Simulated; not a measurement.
# C₂ClF₂Si radical: single points with varied inputs

Aim: run C₂ClF₂Si radical under a spread of inputs, and see what each costs and gives.

The runs use an electronic-structure code, Gaussian basis; the settings change from run to run.

## 1. The geometry

The geometry comes from an earlier relaxation with PBE0-D4 in a triple-zeta def2 set; it is a stationary point.

6 atoms, charge 0, spin multiplicity 2.

Atoms are counted from 1 here; the program's logs count them from 0.

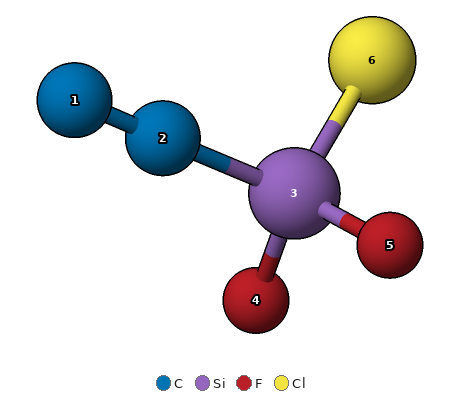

The geometry (carbon blue, silicon purple, fluorine red, chlorine yellow); atoms are numbered from 1 in the order of the file.

## 2. PBE-QIDH/aug-cc-pVDZ

This run has density fitting with cc-pVTZ-jkfit.

in.yaml

```yaml
crystal:
  periodic: [false, false, false]
  atoms:
    - {symbol: C, position_ang: [0.940304, -1.735369, 1.551239]}
    - {symbol: C, position_ang: [0.505558, -0.918995, 0.771850]}
    - {symbol: Si, position_ang: [-0.149245, 0.303816, -0.374360]}
    - {symbol: F, position_ang: [-1.029172, -0.411465, -1.463251]}
    - {symbol: F, position_ang: [1.037331, 1.022192, -1.114331]}
    - {symbol: Cl, position_ang: [-1.262676, 1.675821, 0.582653]}
basis:
  gaussian: {orbitals: aug-cc-pVDZ, fitting: {mean_field: cc-pVTZ-jkfit}}
magnetization: {spin_polarized: true, initial_magnetization: 1}
hamiltonian: {xc: {name: PBE-QIDH}}
```

Run with:

```console
> dft run in.yaml --threads 2 --pin off --events-out ev --progress --plain --max-ram 22528MiB --backend cpu
```

What it wrote:

```text
Functional definition: PBE-QIDH
  name "PBE-QIDH"
  cite "Brémond, Sancho-García, Pérez-Jiménez & Adamo, J. Chem. Phys. 141, 031101 (2014) doi:10.1063/1.4890314"
  cite "Perdew, Burke & Ernzerhof, Phys. Rev. Lett. 77, 3865 (1996) doi:10.1103/PhysRevLett.77.3865"
  parameter a = 3^(-1/3)
  parameter c = 1/3
  exchange = (1 - a)*pbe_x + a*exact_x
  correlation = (1 - c)*pbe_c + c*(mp2_os + mp2_ss)
558 factors; integrals over basis functions are off by at most 2.8e-1 eV
mean field evaluation 1: about -27872.5401 eV, gradient 3.1e1 eV
mean field evaluation 2: about -27872.5394 eV, gradient 3.1e1 eV
mean field evaluation 4: about -27877.1410 eV, gradient 3.4e0 eV
mean field evaluation 8: about -27877.3885 eV, gradient 6.8e-1 eV
mean field evaluation 16: about -27877.4492 eV, gradient 8.1e-3 eV
mean field -27877.44925520 eV, -1024.4773641146 hartree, gradient 8.5e-6 eV, S^2 0.902006; 0 other end points of the search recorded, 0 dependent functions left out
14 core orbitals not correlated: weight in the atoms' cores, before any rotation towards them, 1.000 or more for the frozen orbitals, at most 0.000 for the correlated occupied ones
reference -27877.44927775 eV, -1024.4773649434 hartree; 17, 16 occupied and 115, 116 virtual orbitals, 558 factors
second order -26.22018521 eV of doubles, -0.00000000 eV of singles
Total energy: -27886.18933949 eV, -1024.7985562881 hartree
```

It took 6 s on 2 threads of AMD EPYC 7R13, shared host.

⟨S²⟩ 0.902. The spin excess of 0.15 shows a contaminated determinant.

## 3. CAM-B3LYP/cc-pVDZ

Changes to in.yaml since step 2:

```diff
@@ -10,4 +10,5 @@
 basis:
-  gaussian: {orbitals: aug-cc-pVDZ, fitting: {mean_field: cc-pVTZ-jkfit}}
+  gaussian: {orbitals: cc-pVDZ}
 magnetization: {spin_polarized: true, initial_magnetization: 1}
-hamiltonian: {xc: {name: PBE-QIDH}}
+hamiltonian: {xc: {name: CAM-B3LYP}}
+output: {forces: true}
```

The command is unchanged.

What it wrote:

```text
Functional definition: CAM-B3LYP
  name "CAM-B3LYP"
  cite "Yanai, Tew & Handy, Chem. Phys. Lett. 393, 51 (2004) doi:10.1016/j.cplett.2004.06.011"
  cite "Iikura, Tsuneda, Yanai & Hirao, J. Chem. Phys. 115, 3540 (2001) doi:10.1063/1.1383587"
  cite "Becke, Phys. Rev. A 38, 3098 (1988) doi:10.1103/PhysRevA.38.3098"
  cite "Lee, Yang & Parr, Phys. Rev. B 37, 785 (1988) doi:10.1103/PhysRevB.37.785"
  cite "Vosko, Wilk & Nusair, Can. J. Phys. 58, 1200 (1980) doi:10.1139/p80-159"
  parameter alpha = 0.19
  parameter beta = 0.46
  parameter omega = 0.33/bohr
  parameter ac = 0.81
  # Exact exchange under (alpha + beta erf(omega r))/r, Becke's under what is left of 1/r.
  exchange = (1 - alpha - beta)*b88_x + beta*b88_x_sr(omega) + alpha*exact_x + beta*exact_x_lr(omega)
  correlation = (1 - ac)*vwn5_c + ac*lyp_c
905 factors; integrals over basis functions are off by at most 5.1e-4 eV
267 factors; integrals over basis functions are off by at most 7.4e-6 eV
mean field evaluation 1: about -27900.4302 eV, gradient 3.4e1 eV
mean field evaluation 2: about -27900.8295 eV, gradient 3.7e1 eV
mean field evaluation 4: about -27905.5180 eV, gradient 1.5e0 eV
mean field evaluation 8: about -27905.7243 eV, gradient 3.7e-1 eV
mean field evaluation 16: about -27905.7428 eV, gradient 2.2e-2 eV
mean field evaluation 32: about -27905.7428 eV, gradient 2.8e-5 eV
mean field -27905.74280165 eV, -1025.5171327689 hartree, gradient 1.8e-5 eV, S^2 0.780943; 4 other end points of the search recorded, 0 dependent functions left out
the calculation of the forces begins
reference -27905.74291272 eV, -1025.5171368504 hartree; 31, 30 occupied and 61, 62 virtual orbitals, 905 factors
Total energy: -27905.74291272 eV, -1025.5171368504 hartree
Atom 0 at     0.940304    -1.735369     1.551239 Å, force     0.281099    -0.527536     0.502704 eV/Å
Atom 1 at     0.505558    -0.918995     0.771850 Å, force    -0.153593     0.291424    -0.287741 eV/Å
Atom 2 at    -0.149245     0.303816    -0.374360 Å, force    -0.100581    -0.267899     1.696597 eV/Å
Atom 3 at    -1.029172    -0.411465    -1.463251 Å, force    -1.076391    -0.843876    -1.311036 eV/Å
Atom 4 at     1.037331     1.022192    -1.114331 Å, force     1.418207     0.886779    -0.889814 eV/Å
Atom 5 at    -1.262676     1.675821     0.582653 Å, force    -0.368741     0.461109     0.289290 eV/Å
Dipole moment:     0.049391    -0.126208     0.226040 e Å
```

Run time: 8 s. Hardware: 2 threads of AMD EPYC 7R13, shared host.

Largest force 1.895 eV/Å, dipole 1.27 D, ⟨S²⟩ 0.781.

## 4. LC-wPBE/STO-3G

This run has multiplicity 4, high accuracy.

Changes to in.yaml since step 3:

```diff
@@ -10,5 +10,6 @@
 basis:
-  gaussian: {orbitals: cc-pVDZ}
-magnetization: {spin_polarized: true, initial_magnetization: 1}
-hamiltonian: {xc: {name: CAM-B3LYP}}
+  gaussian: {orbitals: STO-3G}
+magnetization: {spin_polarized: true, initial_magnetization: 3}
+hamiltonian: {xc: {name: LC-wPBE}}
+accuracy: high
 output: {forces: true}
```

The command is unchanged.

What it wrote:

```text
Functional definition: LC-wPBE
  name "LC-wPBE"
  cite "Vydrov & Scuseria, J. Chem. Phys. 125, 234109 (2006) doi:10.1063/1.2409292"
  cite "Heyd & Scuseria, J. Chem. Phys. 120, 7274 (2004) doi:10.1063/1.1668634"
  cite "Ernzerhof & Perdew, J. Chem. Phys. 109, 3313 (1998) doi:10.1063/1.476928"
  cite "Perdew, Burke & Ernzerhof, Phys. Rev. Lett. 77, 3865 (1996) doi:10.1103/PhysRevLett.77.3865"
  parent pbe
  parameter omega = 0.4/bohr
  exchange = pbe_x_sr(omega) + exact_x_lr(omega)
  correlation = pbe_c
783 factors; integrals over basis functions are off by at most 1.4e-8 eV
303 factors; integrals over basis functions are off by at most 1.3e-9 eV
mean field evaluation 1: about -27549.8526 eV, gradient 2.1e1 eV
mean field evaluation 2: about -27553.1820 eV, gradient 1.2e1 eV
mean field evaluation 4: about -27554.2602 eV, gradient 1.5e0 eV
mean field evaluation 8: about -27554.2802 eV, gradient 3.4e-1 eV
mean field evaluation 16: about -27555.2656 eV, gradient 3.5e-2 eV
mean field evaluation 32: about -27555.2516 eV, gradient 7.4e-2 eV
mean field -27555.24642993 eV, -1012.6366286830 hartree, gradient 2.9e-8 eV, S^2 3.767933; 2 other end points of the search recorded, 0 dependent functions left out
the calculation of the forces begins
reference -27555.24642993 eV, -1012.6366286830 hartree; 32, 29 occupied and 6, 9 virtual orbitals, 783 factors
Total energy: -27555.24642993 eV, -1012.6366286830 hartree
Atom 0 at     0.940304    -1.735369     1.551239 Å, force     5.612176   -10.629621    10.434978 eV/Å
Atom 1 at     0.505558    -0.918995     0.771850 Å, force    -5.807872    11.040437   -10.963961 eV/Å
Atom 2 at    -0.149245     0.303816    -0.374360 Å, force     1.354809    -2.337175     1.579177 eV/Å
Atom 3 at    -1.029172    -0.411465    -1.463251 Å, force    -1.183035    -0.766606    -1.271437 eV/Å
Atom 4 at     1.037331     1.022192    -1.114331 Å, force     1.372947     1.006669    -0.839840 eV/Å
Atom 5 at    -1.262676     1.675821     0.582653 Å, force    -1.349025     1.686297     1.061082 eV/Å
Dipole moment:     0.304609    -0.418811    -0.083251 e Å
```

Wall time 12 s (2 threads of AMD EPYC 7R13, shared host).

Largest force 16.608 eV/Å, dipole 2.52 D, ⟨S²⟩ 3.768.

## 5. BHLYP/aug-pcseg-2

This run has multiplicity 4.

Changes to in.yaml since step 4:

```diff
@@ -10,6 +10,4 @@
 basis:
-  gaussian: {orbitals: STO-3G}
+  gaussian: {orbitals: aug-pcseg-2}
 magnetization: {spin_polarized: true, initial_magnetization: 3}
-hamiltonian: {xc: {name: LC-wPBE}}
-accuracy: high
-output: {forces: true}
+hamiltonian: {xc: {name: BHLYP}}
```

Run with:

```console
> dft run in.yaml --threads 2 --pin off --events-out ev --progress --plain --max-ram 22528MiB --backend cuda --devices 0, --max-vram 18GiB
```

What it wrote:

```text
Functional definition: BHLYP
  name "BHLYP"
  cite "Becke, J. Chem. Phys. 98, 1372 (1993) doi:10.1063/1.464304"
  cite "Becke, Phys. Rev. A 38, 3098 (1988) doi:10.1103/PhysRevA.38.3098"
  cite "Lee, Yang & Parr, Phys. Rev. B 37, 785 (1988) doi:10.1103/PhysRevB.37.785"
  parameter a = 0.5
  exchange = (1 - a)*b88_x + a*exact_x
  correlation = lyp_c
1656 factors; their error is unknown
mean field evaluation 1: about -27869.2472 eV, gradient 6.5e1 eV
mean field evaluation 2: about -27471.9346 eV, gradient 2.3e2 eV
mean field evaluation 4: about -27902.5082 eV, gradient 1.5e1 eV
mean field evaluation 8: about -27904.3347 eV, gradient 4.8e-1 eV
mean field evaluation 16: about -27904.6380 eV, gradient 2.2e-2 eV
mean field evaluation 32: about -27904.6380 eV, gradient 1.8e-5 eV
mean field evaluation 64: about -27904.6377 eV, gradient 1.7e-1 eV
mean field -27904.63798667 eV, -1025.4765315673 hartree, gradient 1.3e-6 eV, S^2 3.768533; 6 other end points of the search recorded, 0 dependent functions left out
reference -27904.63821609 eV, -1025.4765399980 hartree; 32, 29 occupied and 252, 255 virtual orbitals, 1656 factors
Total energy: -27904.63821609 eV, -1025.4765399980 hartree
```

Run time: 9 s. Hardware: 1 × H100 (card shared with other runs) with 2 threads of AMD EPYC 7R13, shared host; peak host memory 0.95 GiB.

⟨S²⟩ 3.769.

## 6. B3LYP/6-31G

Options: restricted open-shell orbitals, D3(BJ) with three-body dispersion.

Changes to in.yaml since step 5:

```diff
@@ -10,4 +10,5 @@
 basis:
-  gaussian: {orbitals: aug-pcseg-2}
-magnetization: {spin_polarized: true, initial_magnetization: 3}
-hamiltonian: {xc: {name: BHLYP}}
+  gaussian: {orbitals: 6-31G}
+magnetization: {spin_polarized: false, initial_magnetization: 1}
+hamiltonian: {xc: {name: B3LYP}, dispersion: d3bjatm}
+output: {forces: true}
```

Run with:

```console
> dft run in.yaml --threads 2 --pin off --events-out ev --progress --plain --max-ram 22528MiB --backend cpu
```

What it wrote:

```text
Functional definition: B3LYP
  name "B3LYP"
  cite "Stephens, Devlin, Chabalowski & Frisch, J. Phys. Chem. 98, 11623 (1994) doi:10.1021/j100096a001"
  cite "Becke, Phys. Rev. A 38, 3098 (1988) doi:10.1103/PhysRevA.38.3098"
  cite "Lee, Yang & Parr, Phys. Rev. B 37, 785 (1988) doi:10.1103/PhysRevB.37.785"
  cite "Vosko, Wilk & Nusair, Can. J. Phys. 58, 1200 (1980) doi:10.1139/p80-159"
  parameter a0 = 0.2
  parameter ax = 0.72
  parameter ac = 0.81
  exchange = (1 - a0 - ax)*slater_x + ax*b88_x + a0*exact_x
  correlation = (1 - ac)*vwn_rpa_c + ac*lyp_c
684 factors; integrals over basis functions are off by at most 1.7e-4 eV
mean field evaluation 1: about -27890.6250 eV, gradient 5.8e1 eV
mean field evaluation 2: about -27890.7432 eV, gradient 5.8e1 eV
mean field evaluation 4: about -27894.7552 eV, gradient 5.2e1 eV
mean field evaluation 8: about -27902.7309 eV, gradient 1.9e0 eV
mean field evaluation 16: about -27902.7645 eV, gradient 4.4e-2 eV
mean field evaluation 32: about -27722.0848 eV, gradient 2.7e2 eV
mean field evaluation 64: about -27871.0281 eV, gradient 5.9e1 eV
mean field -27902.76449989 eV, -1025.4076821978 hartree, gradient 2.9e-5 eV, S^2 0.750000; 6 other end points of the search recorded, 0 dependent functions left out
the calculation of the forces begins
reference -27902.76473506 eV, -1025.4076908403 hartree; 31, 30 occupied and 31, 32 virtual orbitals, 684 factors
Total energy: -27903.06906514 eV, -1025.4188747644 hartree
Atom 0 at     0.940304    -1.735369     1.551239 Å, force     0.495600    -0.920680     0.847603 eV/Å
Atom 1 at     0.505558    -0.918995     0.771850 Å, force    -0.327945     0.596060    -0.506768 eV/Å
Atom 2 at    -0.149245     0.303816    -0.374360 Å, force     0.560796    -1.574472     3.148082 eV/Å
Atom 3 at    -1.029172    -0.411465    -1.463251 Å, force    -2.268121    -1.820279    -2.834672 eV/Å
Atom 4 at     1.037331     1.022192    -1.114331 Å, force     3.043222     1.864521    -1.937855 eV/Å
Atom 5 at    -1.262676     1.675821     0.582653 Å, force    -1.503552     1.854850     1.283610 eV/Å
Dipole moment:     0.123823    -0.260916     0.338699 e Å
```

Wall time 4.8 s (2 threads of AMD EPYC 7R13, shared host).

Largest force 4.061 eV/Å, dipole 2.14 D.

(Continued in part 2 of 2.)
